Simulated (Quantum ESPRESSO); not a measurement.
# How volume changes the magnetism of CuF₂

CuF₂, monoclinic, space group P2₁/c (No. 14); a = 3.320 Å, b = 4.540 Å, c = 5.343 Å and β = 121.4°. Three magnetic states were followed over a range of volumes, computed with PBE+U in Quantum ESPRESSO (a plane-wave cutoff of 544 eV and 8 × 8 × 8 k-points), with U = 6 eV on Cu d; the cell was scaled and nothing relaxed.

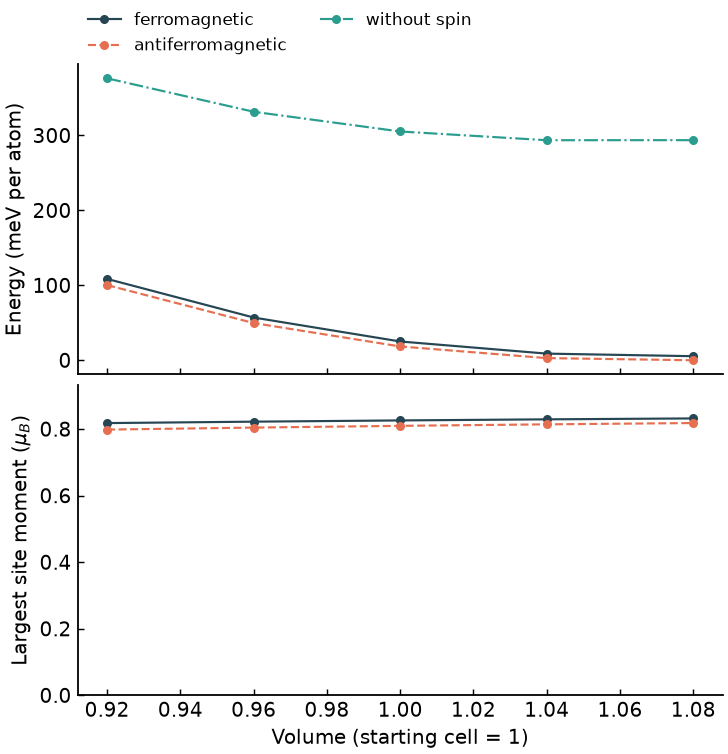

In the antiferromagnetic state all 4 magnetic neighbours at 3.51 Å are antiparallel. Of the states tried, the antiferromagnetic one is lowest at every volume. Volume hardly changes the moment of the antiferromagnetic state: it stays between 0.80 and 0.82 μB. The measured Néel temperature is about 72 K (arXiv:1106.1349); whether that order has the same pattern isn't checked here.

Measured cost of this study's runs, whether or not they are used above (Quantum ESPRESSO's pw.x, SCF, CuF2, 6 atoms, k-mesh 8×8×8, cutoff 544.2 eV), all on 4 MPI ranks of Arm Neoverse V2, shared host:

| level | runs | wall time |
| --- | --- | --- |
| PBE+U, spin-polarised | 10 | 3.1 to 5.5 min each |
| PBE+U | 5 | 67 to 85 s each |

[This study's Quantum ESPRESSO runs used version 7.5.]
